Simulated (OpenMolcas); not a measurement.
**Mn³⁺ among point charges: CASSCF and CASPT2 levels and susceptibility**

How does a field of 6 point charges split the states of Mn³⁺, and what χT follows?

Method: state-averaged CASSCF and CASPT2, spin-orbit coupling by RASSI with atomic mean-field integrals. Code: OpenMolcas 26.06.

## 1. The atom as given

* Species: Mn³⁺ (manganese, Z = 25, 22 electrons)
* Basis: ANO-RCC-VDZP [5s4p2d1f], 34 functions
* Scalar Hamiltonian: DKH2, point nucleus
* Inactive shells: 1s 2s 2p 3s 3p
* Active space: 4 electrons in 5 orbitals (3d)
* Some configurations of this space: 3d4
* Orbitals: optimised for each spin and parity, averaged over all roots

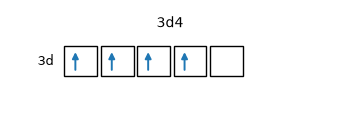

Occupation of the outer shells (arrows by Hund's rule).

The ion sits among 6 point charges of -2 e arranged as a trigonal prism (D3h), 1.78 Å from the ion, with a polar angle of 45.2° against the regular 49.1°.

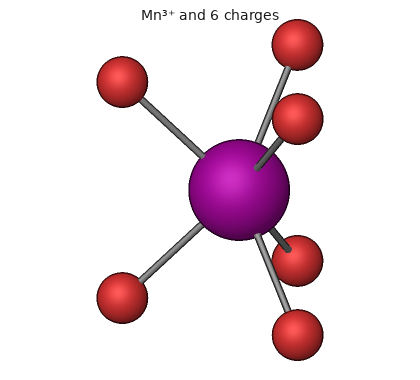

The ion and the point charges (red).

Each step is its own input file, run in one work folder so that later steps find the files of earlier ones. Labels, J, g values, rates, χT and fits are worked out afterwards by a script from the matrices that RASSI stores.

## 2. One- and two-electron integrals

File a.inp:

```
&GATEWAY
Coord
1

Mn 0.0 0.0 0.0
Basis=ANO-RCC-VDZP
Group=NoSym
NoMove
AngMom=0.0 0.0 0.0
AMFI
XField
6 Angstrom 0
1.262423 0.000000 1.254866 -2.000000
-0.631211 1.093290 1.254866 -2.000000
-0.631211 -1.093290 1.254866 -2.000000
1.262423 0.000000 -1.254866 -2.000000
-0.631211 1.093290 -1.254866 -2.000000
-0.631211 -1.093290 -1.254866 -2.000000
&SEWARD
```

The run is started by

```sh
$ OMP_NUM_THREADS=1 MOLCAS_MEM=1689 MOLCAS_PROJECT=a pymolcas a.inp > a.log
```

Log:

```text
Basis set label: MN.ANO-RCC...5S4P2D1F.

      Electronic valence basis set:
      ------------------
      Associated Effective Charge  25.000000 au
      Associated Actual Charge     25.000000 au
      Nuclear Model: Point charge

      Shell  nPrim  nBasis  Cartesian Spherical Contaminant
         s      21       5        X
         p      15       4        X
         d      10       2                 X
         f       6       1                 X
                  Relativistic Douglas-Kroll-Hess integrals:
                    - DKH order of Hamiltonian: 2
                    - DKH order of Properties : 0
                  Atomic mean-field integrals
```

## 3. CASSCF: quintets, 5 roots

File a.inp:

```
&RASSCF
FileOrb=start.orb
Symmetry=1
Spin=5
nActEl=4 0 0
Inactive=9
Ras2=5
CIRoot=5 5 1
SDav=5
CIMx=300
Iter=120 100
PrWF=0.3
OrbListing=Nothing
MaxOrb=0
>>> COPY $Project.JobIph JOB001
```

start.orb holds the contracted functions of the basis, ordered by shell, or the orbitals of the step before.

Log (excerpt; [...] marks lines left out):

```text
[...]
      Number of active orbitals                  5
[...]
      Spin quantum number                      2.0
[...]
      Active orbitals                            5
[...]
      Number of CSFs                             5
      Number of root(s) required                 5
[...]
      Convergence after 11 iterations
[...]
      Natural orbitals and occupation numbers for root  1
      sym 1:   1.000000   0.000000   1.000000   1.000000   1.000000
      Natural orbitals and occupation numbers for root  2
      sym 1:   1.000000   1.000000   1.000000   0.000000   1.000000
      Natural orbitals and occupation numbers for root  3
      sym 1:   1.000000   1.000000   0.000000   1.000000   1.000000
::    RASSCF root number  1 Total energy:  -1166.14664021
::    RASSCF root number  2 Total energy:  -1166.14664017
::    RASSCF root number  3 Total energy:  -1166.13597709
::    RASSCF root number  4 Total energy:  -1166.09349421
::    RASSCF root number  5 Total energy:  -1166.09349421
```

## 4. CASSCF: triplets, 45 roots

File a.inp:

```
&RASSCF
FileOrb=start.orb
Symmetry=1
Spin=3
nActEl=4 0 0
Inactive=9
Ras2=5
CIRoot=45 45 1
SDav=45
CIMx=300
Iter=120 100
PrWF=0.3
OrbListing=Nothing
MaxOrb=0
>>> COPY $Project.JobIph JOB002
```

Log (excerpt; [...] marks lines left out):

```text
[...]
      Number of active orbitals                  5
[...]
      Spin quantum number                      1.0
[...]
      Active orbitals                            5
[...]
      Number of CSFs                            45
      Number of root(s) required                45
[...]
      Convergence after 13 iterations
[...]
      Natural orbitals and occupation numbers for root  1
      sym 1:   1.810180   0.139587   0.999998   0.139955   0.910280
      Natural orbitals and occupation numbers for root  2
      sym 1:   1.810180   0.139955   0.999998   0.139587   0.910280
      Natural orbitals and occupation numbers for root  3
      sym 1:   0.982793   0.089515   1.855383   0.089515   0.982793
::    RASSCF root number  1 Total energy:  -1166.05289014
::    RASSCF root number  2 Total energy:  -1166.05289014
::    RASSCF root number  3 Total energy:  -1166.04449386
[...]
::    RASSCF root number 27 Total energy:  -1165.96492410
::    RASSCF root number 28 Total energy:  -1165.96492410
::    RASSCF root number 29 Total energy:  -1165.96287430
::    RASSCF root number 30 Total energy:  -1165.96287429
```

## 5. Reference wave functions, singlets, 50 roots

File a.inp:

```
&RASSCF
FileOrb=start.orb
Symmetry=1
Spin=1
nActEl=4 0 0
Inactive=9
Ras2=5
CIRoot=50 50 1
SDav=50
CIMx=300
Iter=120 100
PrWF=0.3
OrbListing=Nothing
MaxOrb=0
>>> COPY $Project.JobIph JOB003
```

Log (excerpt; [...] marks lines left out):

```text
[...]
      Number of active orbitals                  5
[...]
      Spin quantum number                      0.0
[...]
      Active orbitals                            5
[...]
      Number of CSFs                            50
      Number of root(s) required                50
[...]
      Convergence after 11 iterations
[...]
      Natural orbitals and occupation numbers for root  1
      sym 1:   1.000042   0.067068   1.864818   0.068433   0.999639
      Natural orbitals and occupation numbers for root  2
      sym 1:   0.999819   0.068433   1.864818   0.067068   0.999861
      Natural orbitals and occupation numbers for root  3
      sym 1:   1.153700   0.187476   1.317646   0.187476   1.153702
::    RASSCF root number  1 Total energy:  -1165.99515387
::    RASSCF root number  2 Total energy:  -1165.99515387
::    RASSCF root number  3 Total energy:  -1165.99110921
[...]
::    RASSCF root number 27 Total energy:  -1165.92283535
::    RASSCF root number 28 Total energy:  -1165.89651340
::    RASSCF root number 29 Total energy:  -1165.89648171
::    RASSCF root number 30 Total energy:  -1165.88235552
```

## 6. RASSI: spin-orbit coupling between the states

File a.inp:

```
&RASSI
NrOfJobIphs=3 5 45 50
1 2 3 4 5
1 2 3 4 5 6 7 8 9 10 11 12 13 14 15 16 17 18 19 20 21 22 23 24 25 26 27
28 29 30 31 32 33 34 35 36 37 38 39 40 41 42 43 44 45
1 2 3 4 5 6 7 8 9 10 11 12 13 14 15 16 17 18 19 20 21 22 23 24 25 26 27
28 29 30 31 32 33 34 35 36 37 38 39 40 41 42 43 44 45 46 47 48 49 50
IphNames
JOB001
JOB002
JOB003
EJob
SpinOrbit
DIPRint=1.0
SOCoupling=1000.0
Subsets=2
Property=9
'ANGMOM' 1 'ANGMOM' 2 'ANGMOM' 3 'MLTPL  1' 1 'MLTPL  1' 2 'MLTPL  1' 3
'AMFI' 1 'AMFI' 2 'AMFI' 3
SOProperty=3
'ANGMOM' 1 'ANGMOM' 2 'ANGMOM' 3
```

Log (excerpt; [...] marks lines left out):

```text
SPIN-FREE ENERGIES:
  (Shifted by EMIN (a.u.) =      -1166.1466402094)
 SF State       Relative EMIN(au)   Rel lowest level(eV)    D:o, cm**(-1)      L_eff
     1             0.0000000000        0.0000000000              0.0000         2.0
     2             0.0000000430        0.0000011691              0.0094         2.0
     3             0.0106631183        0.2901582319           2340.2840         2.0
     4             0.0531460013        1.4461763686          11664.1990         2.0
     5             0.0531460020        1.4461763892          11664.1992         2.0
     6             0.0937500650        2.5510692303          20575.7610         4.0
     7             0.0937500655        2.5510692441          20575.7611         4.0
     8             0.1021463510        2.7795438110          22418.5327         4.0
     9             0.1025686715        2.7910357380          22511.2214         5.0
    10             0.1025686715        2.7910357380          22511.2214         5.0
[...]
Eigenvalues of complex Hamiltonian:
   -----------------------------------
  (Shifted by EMIN (a.u.) =      -1166.1466402094)
 SO State       Relative EMIN(au)   Rel lowest level(eV)    D:o, cm**(-1)     J-value
     1            -0.0011115595        0.0000000000              0.0000         2.0
     2            -0.0011115584        0.0000000311              0.0003         2.0
     3            -0.0008853398        0.0061557515             49.6495         2.2
     4            -0.0005321034        0.0157678024            127.1759         2.7
     5            -0.0002404432        0.0237042832            191.1879         2.6
     6            -0.0002404019        0.0237054065            191.1970         2.6
     7             0.0002452425        0.0369204635            297.7836         2.5
     8             0.0002452425        0.0369204635            297.7836         2.5
     9             0.0008286850        0.0527967413            425.8344         2.2
    10             0.0008286849        0.0527967405            425.8344         2.2
    11             0.0107023703        0.3214734054           2592.8579         2.5
[...]
```

These steps: 29 s of run time, 1 thread, shared host.

States without spin-orbit coupling:

```csv
state,degeneracy,E (cm-1),free-ion L (%)
5E,2,0,D (100)
5A1,1,2340,D (100)
5E,2,11664,D (100)
3E,2,20576,G (41)
3A2,1,22419,H (56)
3E,2,22511,H (100)
3A1,1,23056,H (54)
3A2,1,23109,H (54)
3E,2,24918,F (47)
3E,2,25298,H (73)
3E,2,26576,H (81)
3E,2,27073,P (63)
3A2,1,30180,P (53)
3A2,1,30316,F (92)
3A1,1,30416,F (92)
3E,2,30580,F (49)
1E,2,33247,I (70)
3A1,1,33409,G (86)
1A1,1,34135,G (88)
1E,2,34356,I (100)
3A2,1,34876,H (40)
1E,2,36253,I (43)
1E,2,36349,G (87)
1A2,1,36454,I (79)
```

With spin-orbit coupling:

```csv
E (cm-1),Degeneracy,Label,2S+1,g
0.0,2,E,5,0.00 0.00 5.88
49.6,1,A1,5,
127.2,1,A2,5,
191.2,2,E,5,0.00 0.00 2.14
297.8,2,E,5,0.00 0.00 6.02
425.8,2,,5,0.00 0.00 10.01
2593,2,E,5,0.00 0.00 7.99
2622,2,E,5,0.00 0.00 3.99
2631,1,A1,5,
11524,1,A1,5,
11524,1,A2,5,
11714,2,E,5,0.00 0.00 0.03
11897,2,E,5,0.00 0.00 3.98
12073,1,A1,5,
12073,1,A2,5,
12242,2,E,5,0.00 0.00 11.98
20440,1,A2,3,
20441,1,A1,3,
20728,2,E,3,0.00 0.00 3.95
21100,2,E,3,0.00 0.00 0.02
22513,2,E,3,0.00 0.00 5.95
22587,1,A1,3,
22642,2,E,3,0.00 0.00 3.99
22731,2,E,3,0.00 0.00 9.94
```

The table of states holds 24 of 66 computed; the rest, higher up, is left out. Labels of spin-orbit levels are those of the rotation subgroup (D3 for D3h). Principal g values are given for doublets only; a zero marks a field direction without first-order Zeeman splitting.

Powder χT (cm³ K/mol): 1.12 at 2 K, 1.18 at 5 K, 1.28 at 10 K, 1.45 at 20 K, 1.72 at 50 K, 1.95 at 100 K, 2.12 at 150 K, 2.26 at 200 K, 2.37 at 250 K, 2.46 at 300 K.

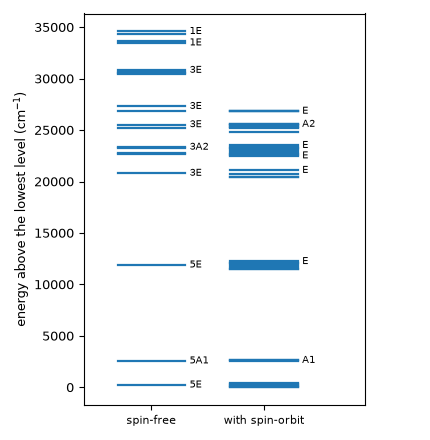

The states in the field without (left) and with (right) spin-orbit coupling.

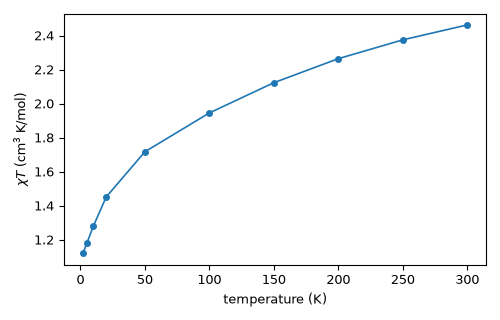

χT against temperature.

Orbitals of the lowest block (energies include the constant potential of the surroundings):

```csv
shell,space,energy (hartree),mean occupation,⟨r²⟩ (bohr²)
1s,inactive,-240.2975,2.000,0.00495
2s,inactive,-27.3703,2.000,0.0910
2p,inactive,-22.7268,6.000,0.0745
3s,inactive,-1.6729,2.000,0.827
3p,inactive,-0.2701,6.000,0.936
3d,RAS2,,4.000,1.39
```

## 7. CASPT2: IPEA 0.25, imaginary shift 0.1 (closed shells correlated: 3s 3p)

File a.inp:

```
>>> COPY JOB001 $Project.JobIph
&CASPT2
Multistate=5 1 2 3 4 5
NoMult
Frozen=5
IPEA=0.25
Imaginary=0.1
MaxIter=60
WThr=0.0 0.3 0.05
PrWF=0.5
NoMix
>>> COPY JOB002 $Project.JobIph
&CASPT2
Multistate=45 1 2 3 4 5 6 7 8 9 10 11 12 13 14 15 16 17 18 19 20 21 22
23 24 25 26 27 28 29 30 31 32 33 34 35 36 37 38 39 40 41 42 43 44 45
NoMult
Frozen=5
IPEA=0.25
Imaginary=0.1
MaxIter=60
WThr=0.0 0.3 0.05
PrWF=0.5
NoMix
>>> COPY JOB003 $Project.JobIph
&CASPT2
Multistate=50 1 2 3 4 5 6 7 8 9 10 11 12 13 14 15 16 17 18 19 20 21 22
23 24 25 26 27 28 29 30 31 32 33 34 35 36 37 38 39 40 41 42 43 44 45 46
47 48 49 50
NoMult
Frozen=5
IPEA=0.25
Imaginary=0.1
MaxIter=60
WThr=0.0 0.3 0.05
PrWF=0.5
NoMix
```

Log (excerpt; [...] marks lines left out):

```text
[...]
      Active orbitals                            5
[...]
      E2 (Variational):          -0.2670817243
      Total energy:           -1166.4137219338
[...]
::    CASPT2 Root  1     Total energy:  -1166.41372193
::    CASPT2 Root  2     Total energy:  -1166.41372188
[...]
::    CASPT2 Root 27     Total energy:  -1166.21742997
::    CASPT2 Root 28     Total energy:  -1166.17653732
::    CASPT2 Root 29     Total energy:  -1166.17655220
::    CASPT2 Root 30     Total energy:  -1166.17754520
```

Time for this run: 9.3 s (1 thread, shared host).

SS-CASPT2: lowest energy less the reference's lowest, -0.2671 hartree; reference weights 0.896 to 0.960.

States without spin-orbit coupling:

```csv
state,degeneracy,E (cm-1),free-ion L (%)
5E,2,0,D (100)
5A1,1,3308,D (100)
5E,2,12493,D (100)
3E,2,17692,G (41)
3A2,1,19619,H (56)
3E,2,20521,H (100)
3A1,1,20744,H (54)
3A2,1,20751,H (54)
3E,2,21286,F (47)
3E,2,22681,P (63)
3E,2,23116,H (73)
3E,2,26010,H (81)
3A1,1,26500,F (92)
3A2,1,26533,F (92)
1E,2,26714,I (70)
3A2,1,27191,P (53)
1A1,1,27554,G (88)
3E,2,29206,F (49)
1E,2,30546,I (43)
1E,2,30782,G (87)
1E,2,31173,I (100)
3A1,1,31355,G (86)
1A1,1,32327,I (78)
1A2,1,32385,I (79)
```

With spin-orbit coupling:

| E (cm-1) | Degeneracy | Label | 2S+1 | g |
| --- | --- | --- | --- | --- |
| 0 | 2 | E | 5 | 0.00 0.00 5.93 |
| 59 | 1 | A1 | 5 |  |
| 120 | 1 | A2 | 5 |  |
| 190 | 2 | E | 5 | 0.00 0.00 2.08 |
| 300 | 2 | E | 5 | 0.00 0.00 6.01 |
| 420 | 2 |  | 5 | 0.00 0.00 10.01 |
| 3540 | 2 | E | 5 | 0.00 0.00 8.00 |
| 3560 | 2 | E | 5 | 0.00 0.00 4.00 |
| 3570 | 1 | A1 | 5 |  |
| 12340 | 1 | A1 | 5 |  |
| 12340 | 1 | A2 | 5 |  |
| 12530 | 2 | E | 5 | 0.00 0.00 0.03 |
| 12710 | 2 | E | 5 | 0.00 0.00 3.98 |
| 12890 | 2 |  | 5 | 0.00 0.00 7.98 |
| 13060 | 2 | E | 5 | 0.00 0.00 11.98 |
| 17560 | 1 | A2 | 3 |  |
| 17560 | 1 | A1 | 3 |  |
| 17840 | 2 | E | 3 | 0.00 0.00 3.97 |
| 18200 | 2 | E | 3 | 0.00 0.00 0.01 |
| 19750 | 1 | A1 | 3 |  |
| 19830 | 2 | E | 3 | 0.00 0.00 3.99 |
| 20510 | 2 | E | 3 | 0.00 0.00 6.00 |
| 20740 | 2 | E | 3 | 0.00 0.00 9.94 |
| 20790 | 2 | E | 3 | 0.00 0.00 9.88 |

Powder χT (cm³ K/mol): 1.14 at 2 K, 1.19 at 5 K, 1.28 at 10 K, 1.44 at 20 K, 1.74 at 50 K, 2.00 at 100 K, 2.18 at 150 K, 2.32 at 200 K, 2.43 at 250 K, 2.52 at 300 K.

## 8. The methods side by side

A. CASSCF
B. SS-CASPT2, IPEA 0.25, imaginary shift 0.1 (closed shells correlated: 3s 3p)

```csv
method,ground state,first state of that spin (cm-1),first gap with spin-orbit (cm-1),χT at 300 K
A,5E,5A1 2340,49.6,2.46
B,5E,5A1 3308,58.8,2.52
```

## 9. Outcome

```
                                            quantity                                                                        value
                                              method  SS-CASPT2, IPEA 0.25, imaginary shift 0.1 (closed shells correlated: 3s 3p)
                              spin-free ground state                                               5E, 2-fold in its orbital part
first state of the same spin within the active space                                                             5A1 at 3310 cm⁻¹
                                        lowest level                                               2-fold E, g = 0.00, 0.00, 5.93
                                          next level                                                                    58.8 cm⁻¹
                                         χT at 300 K                                                               2.52 cm³ K/mol
                           effective moment at 300 K                                                                      4.49 μB
```

Cost by method:

```csv
method,time of its own steps,time with the reference
A. CASSCF,29 s,29 s
"B. SS-CASPT2, IPEA 0.25, imaginary shift 0.1, +3s 3p",9.3 s,38 s
```

Times are of one thread on a shared host.

What this shows: The spin-free ground state (5E) comes to 100 % from free-ion D terms and keeps the highest spin of the shell. χT at 300 K is 2.52, against 3.01 cm³ K/mol for the spin alone, so spin-orbit coupling lowers it. An active space of the d shell alone favours high spin; real ions in strong fields can be low spin. CASPT2 does not keep the components of a term degenerate, and the means are used. The field of point charges can differ much from that of real complexes. With metal d orbitals alone active, the gaps between spin states are rough; where two lie within a few thousand cm-1, their order is open. Point charges carry no covalency, so the field is a model and not that of real ligands.

Of two timed runs behind this, the shorter took 9.3 s of wall time and the longer 29 s, on one thread (processor not recorded).
